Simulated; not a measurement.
## Run report: C2H10OSi, molecular dynamics

C2H10OSi, computed with RKS PBE0-D4/def2-SVP.

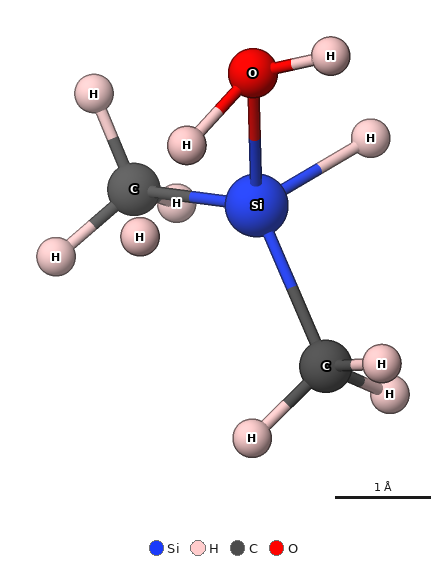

Fig. 1: The input geometry (ball-and-stick view, seen at a tilt). Bond lengths as drawn: C–H 1.09 to 1.10 Å, C–Si 1.87 to 1.88 Å, H–O 0.97 to 1.10 Å, H–Si 1.51 Å and O–Si 1.91 Å.

Input file
```yaml
crystal:
  periodic: [false, false, false]
  atoms:
    - {symbol: Si, position_ang: [-0.110384, 0.169157, 0.206964]}
    - {symbol: H, position_ang: [1.502233, -0.358863, -0.307641]}
    - {symbol: C, position_ang: [-0.558339, -1.543927, 0.797745]}
    - {symbol: C, position_ang: [-0.470777, 0.633270, -1.573997]}
    - {symbol: H, position_ang: [-1.100417, 1.053594, 0.933876]}
    - {symbol: H, position_ang: [1.799081, 0.465329, 0.471337]}
    - {symbol: O, position_ang: [1.244808, 1.023645, 1.242443]}
    - {symbol: H, position_ang: [-1.644172, -1.653891, 0.857098]}
    - {symbol: H, position_ang: [-0.155280, -1.698313, 1.802316]}
    - {symbol: H, position_ang: [-0.147713, -2.318318, 0.147928]}
    - {symbol: H, position_ang: [-1.545741, 0.771505, -1.720775]}
    - {symbol: H, position_ang: [0.015286, 1.583877, -1.817192]}
    - {symbol: H, position_ang: [-0.096027, -0.115980, -2.273698]}
    - {symbol: H, position_ang: [1.267442, 1.988915, 1.233696]}
basis:
  gaussian: {orbitals: def2-SVP}
hamiltonian: {xc: pbe0, dispersion: d4}
md: {n_steps: 30, timestep: 0.75, temperature: 300, ensemble: nve, seed: 678, initial_velocities: maxwell_boltzmann}
```

Run on 8 threads of Intel Xeon @ 2.50GHz, 180 GiB of memory available, shared host.

Launch command:
```bash
dft run in.yaml --threads 8 --pin off --events-out ev --progress --plain --max-ram 19148MiB
```

The program's output
```
Functional definition: PBE0
  name "PBE0"
  cite "Adamo & Barone, J. Chem. Phys. 110, 6158 (1999) doi:10.1063/1.478522"
  cite "Perdew, Burke & Ernzerhof, Phys. Rev. Lett. 77, 3865 (1996) doi:10.1103/PhysRevLett.77.3865"
  parent pbe
  parameter a = 0.25
  parameter kappa = 0.804
  parameter beta = 0.06672455060314922
  exchange = (1 - a)*pbe_x(kappa = kappa, mu = beta*pi^2/3) + a*exact_x
  correlation = pbe_c(beta = beta)
1190 factors; integrals over basis functions are off by at most 3.6e-4 eV
mean field evaluation 1: about -12137.2530 eV, gradient 6.5e1 eV
mean field evaluation 2: about -12133.2191 eV, gradient 7.7e1 eV
mean field evaluation 4: about -12146.5738 eV, gradient 3.1e0 eV
mean field evaluation 8: about -12146.6058 eV, gradient 6.3e-2 eV
mean field -12146.60577200 eV, -446.3795288559 hartree, gradient 5.1e-5 eV, S^2 0.000000; 0 other end points of the search recorded, 0 dependent functions left out
the calculation of the forces begins
reference -12146.60580012 eV, -446.3795298893 hartree; 22, 22 occupied and 88, 88 virtual orbitals, 1190 factors
md step     0: t =     0.00 fs  T =   300.0 K  F+E_penalty+E_count = -12146.81827524 eV  E_kin = 0.465336 eV  conserved = -12146.35293924 eV  (24 SCF iters)
these checks for a lower state are left out or cut short: starts, cluster_reference, orbital_swaps, neighbouring_geometries, increment
1190 factors; integrals over basis functions are off by at most 3.8e-4 eV
mean field evaluation 16: about -12146.5345 eV, gradient 2.0e0 eV
mean field -12146.55827292 eV, -446.3777832970 hartree, gradient 4.8e-5 eV, S^2 0.000000; 0 other end points of the search recorded, 0 dependent functions left out
the calculation of the forces begins
reference -12146.55830089 eV, -446.3777843248 hartree; 22, 22 occupied and 88, 88 virtual orbitals, 1190 factors
md step     1: t =     0.75 fs  T =   270.3 K  F+E_penalty+E_count = -12146.76984757 eV  E_kin = 0.419216 eV  conserved = -12146.35063151 eV  (24 SCF iters, 3 dispersion substeps)
[... from here on the SCF iterations and repeated set-up lines of each step are left out, up to the last step ...]
md step     2: t =     1.50 fs  T =   220.6 K  F+E_penalty+E_count = -12146.68827176 eV  E_kin = 0.342115 eV  conserved = -12146.34615696 eV  (24 SCF iters, 3 dispersion substeps)
md step     3: t =     2.25 fs  T =   190.7 K  F+E_penalty+E_count = -12146.64004099 eV  E_kin = 0.295759 eV  conserved = -12146.34428238 eV  (24 SCF iters, 3 dispersion substeps)
md step     4: t =     3.00 fs  T =   197.7 K  F+E_penalty+E_count = -12146.65326967 eV  E_kin = 0.306622 eV  conserved = -12146.34664777 eV  (24 SCF iters, 3 dispersion substeps)
md step     5: t =     3.75 fs  T =   222.0 K  F+E_penalty+E_count = -12146.69419973 eV  E_kin = 0.344424 eV  conserved = -12146.34977535 eV  (24 SCF iters, 3 dispersion substeps)
md step     6: t =     4.50 fs  T =   235.0 K  F+E_penalty+E_count = -12146.71511064 eV  E_kin = 0.364469 eV  conserved = -12146.35064179 eV  (24 SCF iters, 3 dispersion substeps)
md step     7: t =     5.25 fs  T =   226.1 K  F+E_penalty+E_count = -12146.70009722 eV  E_kin = 0.350666 eV  conserved = -12146.34943130 eV  (24 SCF iters, 3 dispersion substeps)
md step     8: t =     6.00 fs  T =   205.1 K  F+E_penalty+E_count = -12146.66579919 eV  E_kin = 0.318156 eV  conserved = -12146.34764341 eV  (24 SCF iters, 3 dispersion substeps)
md step     9: t =     6.75 fs  T =   189.0 K  F+E_penalty+E_count = -12146.63963424 eV  E_kin = 0.293238 eV  conserved = -12146.34639614 eV  (24 SCF iters, 3 dispersion substeps)
md step    10: t =     7.50 fs  T =   190.3 K  F+E_penalty+E_count = -12146.64139577 eV  E_kin = 0.295145 eV  conserved = -12146.34625050 eV  (24 SCF iters, 3 dispersion substeps)
md step    11: t =     8.25 fs  T =   210.4 K  F+E_penalty+E_count = -12146.67368812 eV  E_kin = 0.326429 eV  conserved = -12146.34725960 eV  (24 SCF iters, 3 dispersion substeps)
md step    12: t =     9.00 fs  T =   240.6 K  F+E_penalty+E_count = -12146.72177836 eV  E_kin = 0.373164 eV  conserved = -12146.34861462 eV  (24 SCF iters, 3 dispersion substeps)
md step    13: t =     9.75 fs  T =   268.8 K  F+E_penalty+E_count = -12146.76616704 eV  E_kin = 0.416902 eV  conserved = -12146.34926502 eV  (24 SCF iters, 3 dispersion substeps)
md step    14: t =    10.50 fs  T =   288.5 K  F+E_penalty+E_count = -12146.79697765 eV  E_kin = 0.447458 eV  conserved = -12146.34951925 eV  (24 SCF iters, 3 dispersion substeps)
md step    15: t =    11.25 fs  T =   297.0 K  F+E_penalty+E_count = -12146.81050754 eV  E_kin = 0.460731 eV  conserved = -12146.34977695 eV  (25 SCF iters, 3 dispersion substeps)
md step    16: t =    12.00 fs  T =   294.2 K  F+E_penalty+E_count = -12146.80518246 eV  E_kin = 0.456334 eV  conserved = -12146.34884825 eV  (24 SCF iters, 3 dispersion substeps)
md step    17: t =    12.75 fs  T =   289.3 K  F+E_penalty+E_count = -12146.79564863 eV  E_kin = 0.448670 eV  conserved = -12146.34697876 eV  (24 SCF iters, 3 dispersion substeps)
md step    18: t =    13.50 fs  T =   297.7 K  F+E_penalty+E_count = -12146.80821286 eV  E_kin = 0.461794 eV  conserved = -12146.34641909 eV  (24 SCF iters, 3 dispersion substeps)
md step    19: t =    14.25 fs  T =   324.3 K  F+E_penalty+E_count = -12146.85073722 eV  E_kin = 0.503014 eV  conserved = -12146.34772274 eV  (25 SCF iters, 3 dispersion substeps)
md step    20: t =    15.00 fs  T =   357.6 K  F+E_penalty+E_count = -12146.90400283 eV  E_kin = 0.554643 eV  conserved = -12146.34935949 eV  (24 SCF iters, 3 dispersion substeps)
md step    21: t =    15.75 fs  T =   381.7 K  F+E_penalty+E_count = -12146.94224690 eV  E_kin = 0.592015 eV  conserved = -12146.35023175 eV  (24 SCF iters, 3 dispersion substeps)
md step    22: t =    16.50 fs  T =   387.0 K  F+E_penalty+E_count = -12146.95052842 eV  E_kin = 0.600318 eV  conserved = -12146.35021086 eV  (24 SCF iters, 3 dispersion substeps)
md step    23: t =    17.25 fs  T =   373.9 K  F+E_penalty+E_count = -12146.92912098 eV  E_kin = 0.580016 eV  conserved = -12146.34910451 eV  (24 SCF iters, 3 dispersion substeps)
md step    24: t =    18.00 fs  T =   354.6 K  F+E_penalty+E_count = -12146.89679937 eV  E_kin = 0.550029 eV  conserved = -12146.34677052 eV  (24 SCF iters, 3 dispersion substeps)
md step    25: t =    18.75 fs  T =   351.6 K  F+E_penalty+E_count = -12146.89016081 eV  E_kin = 0.545404 eV  conserved = -12146.34475668 eV  (24 SCF iters, 3 dispersion substeps)
md step    26: t =    19.50 fs  T =   381.9 K  F+E_penalty+E_count = -12146.93826004 eV  E_kin = 0.592430 eV  conserved = -12146.34582981 eV  (24 SCF iters, 3 dispersion substeps)
md step    27: t =    20.25 fs  T =   434.9 K  F+E_penalty+E_count = -12147.02427147 eV  E_kin = 0.674642 eV  conserved = -12146.34962923 eV  (24 SCF iters, 3 dispersion substeps)
md step    28: t =    21.00 fs  T =   477.0 K  F+E_penalty+E_count = -12147.09221959 eV  E_kin = 0.739893 eV  conserved = -12146.35232690 eV  (24 SCF iters, 3 dispersion substeps)
md step    29: t =    21.75 fs  T =   483.7 K  F+E_penalty+E_count = -12147.10184903 eV  E_kin = 0.750289 eV  conserved = -12146.35156020 eV  (24 SCF iters, 3 dispersion substeps)
these checks for a lower state are left out or cut short: starts, cluster_reference, orbital_swaps, neighbouring_geometries, increment
1190 factors; integrals over basis functions are off by at most 4.0e-4 eV
mean field -12146.86615864 eV, -446.3890978883 hartree, gradient 4.0e-5 eV, S^2 0.000000; 0 other end points of the search recorded, 0 dependent functions left out
the calculation of the forces begins
reference -12146.86618714 eV, -446.3890989358 hartree; 22, 22 occupied and 88, 88 virtual orbitals, 1190 factors
1190 factors; integrals over basis functions are off by at most 4.0e-4 eV
mean field evaluation 192: about -12146.8662 eV, gradient 1.6e-2 eV
mean field -12146.86615864 eV, -446.3890978883 hartree, gradient 4.0e-5 eV, S^2 0.000000; 1 other end points of the search recorded, 0 dependent functions left out
the calculation of the forces begins
reference -12146.86618714 eV, -446.3890989358 hartree; 22, 22 occupied and 88, 88 virtual orbitals, 1190 factors
md step    30: t =    22.50 fs  T =   461.9 K  F+E_penalty+E_count = -12147.06478855 eV  E_kin = 0.716534 eV  conserved = -12146.34825504 eV  (25 SCF iters, 3 dispersion substeps)
```

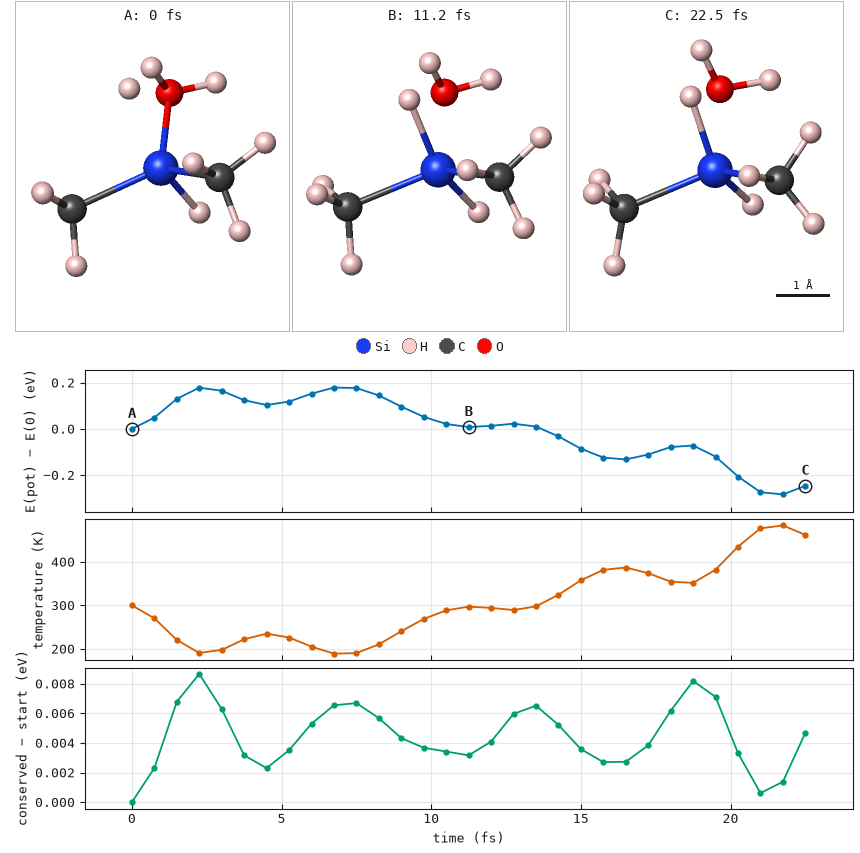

Fig. 2: Frames of the molecular dynamics (ball-and-stick, seen at a tilt) above the curves, on which the letters mark them. The trajectory kept here has 31 frames over 22.5 fs. The temperature starts at 300 K, ranges from 189 to 484 K and averages 372 K over the second half. The potential energy ends 0.247 eV below its first value. The conserved quantity stays within 0.0087 eV. After an unweighted best fit of the last frame on the first, the root-mean-square displacement is 0.28 Å, and H6 has moved furthest (0.60 Å).

```
Total energy: -12147.06481705 eV, -446.3963984504 hartree
Atom 0 at    -0.153827     0.119914     0.089884 Å, force     0.304566    -0.460792    -0.350241 eV/Å
Atom 1 at     1.316426    -0.243295    -0.316621 Å, force    -0.385425    -0.127306    -0.154092 eV/Å
Atom 2 at    -0.543134    -1.550726     0.878943 Å, force    -0.976986     0.308577     0.598714 eV/Å
Atom 3 at    -0.565219     0.685203    -1.670827 Å, force     0.959576    -1.257548     0.012577 eV/Å
Atom 4 at    -0.939441     1.074323     0.932587 Å, force    -0.056682     0.339219     0.083190 eV/Å
Atom 5 at     2.137725     0.664186     1.001443 Å, force    -0.383194     0.615218     0.140960 eV/Å
Atom 6 at     1.339881     1.050524     1.419632 Å, force     0.550933     1.510867     0.550727 eV/Å
Atom 7 at    -1.575949    -1.841275     1.198705 Å, force     0.455706     0.472886    -0.301744 eV/Å
Atom 8 at     0.081128    -1.581241     1.781326 Å, force     0.054971     0.168492     0.268588 eV/Å
Atom 9 at    -0.147892    -2.335256     0.275397 Å, force     0.370402    -1.007523    -0.899232 eV/Å
Atom 10 at    -1.504120     1.108826    -1.926733 Å, force    -1.389719     0.543933    -0.071726 eV/Å
Atom 11 at     0.215444     1.405524    -1.922978 Å, force     0.227216     0.374763    -0.032170 eV/Å
Atom 12 at    -0.370926    -0.165283    -2.347462 Å, force    -0.039845    -0.004761    -0.055488 eV/Å
Atom 13 at     1.327879     2.038930     1.287305 Å, force     0.308481    -1.476026     0.209938 eV/Å
Dipole moment:     0.418776     0.336782     0.071241 e Å
```

Trajectory as extended XYZ (Å, eV, eV/Å), 7 of the 31 frames kept, from step=0 to step=30
```
14
Properties=species:S:1:pos:R:3:forces:R:3 step=0 time_fs=0.0 energy=-12146.81827 temperature=300.0
Si   -0.1104    0.1692    0.2070   -0.0889  -0.1541  -0.1136
H     1.5022   -0.3589   -0.3076    0.0553   0.0111  -0.0049
C    -0.5583   -1.5439    0.7977    0.0205   0.1251  -0.0458
C    -0.4708    0.6333   -1.5740    0.0058  -0.0110   0.1183
H    -1.1004    1.0536    0.9339   -0.1025   0.0995   0.0775
H     1.7991    0.4653    0.4713    0.0795  -0.0260  -0.0003
O     1.2448    1.0236    1.2424    0.1401  -0.0402   0.1425
H    -1.6442   -1.6539    0.8571   -0.2956  -0.0251   0.0185
H    -0.1553   -1.6983    1.8023    0.1070  -0.0370   0.2644
H    -0.1477   -2.3183    0.1479    0.1134  -0.2095  -0.1816
H    -1.5457    0.7715   -1.7208   -0.2801   0.0379  -0.0355
H     0.0153    1.5839   -1.8172    0.1154   0.2338  -0.0633
H    -0.0960   -0.1160   -2.2737    0.1052  -0.2039  -0.1872
H     1.2674    1.9889    1.2337    0.0250   0.1994   0.0109
14
Properties=species:S:1:pos:R:3:forces:R:3 step=5 time_fs=3.8 energy=-12146.69420 temperature=222.0
Si   -0.1225    0.1660    0.1957    0.6126  -0.8161  -0.9982
H     1.3780   -0.3962   -0.3761    0.3311   0.2996   0.4565
C    -0.5332   -1.5489    0.8078   -1.8054   0.5333   0.5446
C    -0.4701    0.6475   -1.5889    0.4682  -0.7605   0.2144
H    -1.0595    1.0437    0.9172   -0.5633   0.5032   0.4635
H     1.7927    0.4620    0.5375    0.0500   0.4627   0.1254
O     1.2520    1.0228    1.2653    0.2993  -0.5731   0.0477
H    -1.6712   -1.6243    0.8717    1.1618  -0.0626   0.1753
H    -0.1042   -1.6264    1.8293   -0.1820  -0.2462  -0.3006
H    -0.1781   -2.3355    0.1531    0.3658  -0.3833  -0.1916
H    -1.5245    0.7986   -1.6922   -1.1526   0.3009  -0.3172
H     0.0498    1.5643   -1.8624    0.2009   0.3490  -0.1158
H    -0.1430   -0.1639   -2.2624    0.0043   0.1745   0.0228
H     1.2707    1.9856    1.2191    0.2094   0.2186  -0.1267
14
Properties=species:S:1:pos:R:3:forces:R:3 step=10 time_fs=7.5 energy=-12146.64140 temperature=190.3
Si   -0.1321    0.1595    0.1801    0.1946  -0.4132  -0.7928
H     1.2968   -0.3965   -0.3891    0.4916   0.2866   0.3997
C    -0.5242   -1.5492    0.8220    0.5091  -0.3292  -0.7448
C    -0.4672    0.6555   -1.6018   -2.0495   0.6379  -0.2919
H    -1.0797    1.0881    0.9511    0.0973  -0.1171  -0.0462
H     1.8015    0.5116    0.6138    0.6449   0.1935  -0.2469
O     1.2613    1.0182    1.2891    0.0274   1.3318   0.5586
H    -1.5895   -1.6060    0.9106   -1.1725  -0.3484   0.3762
H    -0.0717   -1.5864    1.8267   -0.0181  -0.3322  -0.0779
H    -0.1677   -2.3860    0.1453   -0.1264   0.8602   0.7885
H    -1.6118    0.8573   -1.7020    1.7205  -0.1166  -0.1589
H     0.1013    1.5768   -1.9176   -0.4562  -0.6955   0.2477
H    -0.1875   -0.1930   -2.2522    0.0010   0.2367  -0.0373
H     1.2993    2.0059    1.1922    0.1363  -1.1944   0.0258
14
Properties=species:S:1:pos:R:3:forces:R:3 step=15 time_fs=11.2 energy=-12146.81051 temperature=297.0
Si   -0.1407    0.1509    0.1607    0.0281   0.0566  -0.3692
H     1.2802   -0.3603   -0.3516    0.4661   0.0916   0.0474
C    -0.5150   -1.5510    0.8304   -1.5469   0.9003   0.5045
C    -0.4837    0.6680   -1.6170   -0.3409  -0.5730   0.2781
H    -1.0907    1.1202    0.9813    0.5143  -0.5221  -0.4167
H     1.8829    0.5871    0.6676    0.1348  -0.1253   0.1951
O     1.2713    1.0201    1.3173    0.5139  -1.0846   0.5158
H    -1.6092   -1.6298    0.9940    0.2097  -0.2655   0.0538
H    -0.0410   -1.5879    1.8153    0.1607  -0.1469   0.2318
H    -0.1618   -2.3555    0.2144    0.3545  -0.6268  -0.5320
H    -1.5287    0.9092   -1.7363   -0.8039   0.2769  -0.3184
H     0.1089    1.5215   -1.9471    0.2704   0.2662   0.0246
H    -0.2312   -0.1941   -2.2481    0.0565  -0.0081  -0.1845
H     1.3470    1.9434    1.1624   -0.0172   1.7606  -0.0302
14
Properties=species:S:1:pos:R:3:forces:R:3 step=20 time_fs=15.0 energy=-12146.90400 temperature=357.6
Si   -0.1489    0.1424    0.1394    0.6099  -0.1038  -0.3334
H     1.3204   -0.3113   -0.3069   -0.0472  -0.0719  -0.2494
C    -0.5198   -1.5457    0.8431   -1.2522  -0.3960   0.7354
C    -0.5051    0.6752   -1.6299   -0.2270  -0.5256  -0.1277
H    -1.0406    1.0904    0.9621    0.1924  -0.1551  -0.1724
H     1.9821    0.6489    0.7458   -0.3889  -0.2232   0.5011
O     1.2863    1.0196    1.3489    1.3807   2.5258  -0.2941
H    -1.6183   -1.6881    1.0843    0.9133  -0.0558  -0.3176
H     0.0050   -1.6081    1.8234   -0.1109   0.1413  -0.2857
H    -0.1227   -2.3770    0.2379   -0.1962   0.1084  -0.0882
H    -1.5264    0.9950   -1.8114   -0.5952   0.0988  -0.1101
H     0.1444    1.4880   -1.9688    0.2728   0.1864   0.1438
H    -0.2694   -0.1925   -2.2663   -0.0443   0.0237  -0.1420
H     1.3846    2.0046    1.1460   -0.5074  -1.5530   0.7402
14
Properties=species:S:1:pos:R:3:forces:R:3 step=25 time_fs=18.8 energy=-12146.89016 temperature=351.6
Si   -0.1540    0.1330    0.1162    1.2407  -0.8959  -0.7382
H     1.3537   -0.2704   -0.2930   -0.5879  -0.1019  -0.2948
C    -0.5362   -1.5435    0.8628    1.4301  -1.0050  -0.5905
C    -0.5294    0.6775   -1.6448   -1.2828   0.7770  -1.1766
H    -0.9687    1.0459    0.9248   -0.4088   0.6492   0.4265
H     2.0488    0.6759    0.8767    0.3588  -0.4407  -0.1687
O     1.3111    1.0348    1.3801    0.2615  -0.7551   1.2879
H    -1.5438   -1.7590    1.1425   -1.2539  -0.1770   0.0866
H     0.0416   -1.6112    1.8035    0.0288   0.2624  -0.0239
H    -0.1057   -2.3907    0.2449   -0.5714   0.7566   0.3457
H    -1.5912    1.0874   -1.8963    1.5654  -0.7018   0.5086
H     0.2062    1.4726   -1.9694   -0.5430  -0.5387   0.4179
H    -0.3132   -0.1866   -2.3030   -0.1169   0.1387  -0.0489
H     1.3656    1.9522    1.2079   -0.1207   2.0322  -0.0318
14
Properties=species:S:1:pos:R:3:forces:R:3 step=30 time_fs=22.5 energy=-12147.06479 temperature=461.9
Si   -0.1538    0.1199    0.0899    0.3046  -0.4608  -0.3502
H     1.3164   -0.2433   -0.3166   -0.3854  -0.1273  -0.1541
C    -0.5431   -1.5507    0.8789   -0.9770   0.3086   0.5987
C    -0.5652    0.6852   -1.6708    0.9596  -1.2575   0.0126
H    -0.9394    1.0743    0.9326   -0.0567   0.3392   0.0832
H     2.1377    0.6642    1.0014   -0.3832   0.6152   0.1410
O     1.3399    1.0505    1.4196    0.5509   1.5109   0.5507
H    -1.5759   -1.8413    1.1987    0.4557   0.4729  -0.3017
H     0.0811   -1.5812    1.7813    0.0550   0.1685   0.2686
H    -0.1479   -2.3353    0.2754    0.3704  -1.0075  -0.8992
H    -1.5041    1.1088   -1.9267   -1.3897   0.5439  -0.0717
H     0.2154    1.4055   -1.9230    0.2272   0.3748  -0.0322
H    -0.3709   -0.1653   -2.3475   -0.0398  -0.0048  -0.0555
H     1.3279    2.0389    1.2873    0.3085  -1.4760   0.2099
```

Summary

| quantity | value |
| --- | --- |
| outcome | finished |
| mean temperature over the second half | 372 K |
| trajectory | 30 steps, 22.5 fs |
| ensemble | nve |
| temperature in the input | 300 K |
| time step | 0.75 fs |
| potential energy (last step) | −12147.0648 eV |
| mean-field energy (last step) | −12146.8662 eV |
| dispersion energy (last step) | −0.1986 eV |
| SCF solution under orbital rotations (last step) | stable |
| largest force (length of the vector) (last step) | 1.700 eV/Å |
| dipole moment (last step) | 2.60 D |
| wall time | 68 s (CPU time 6.1 min) |
| peak memory | 0.61 GiB |

Notes

So short a trajectory is not equilibrated.
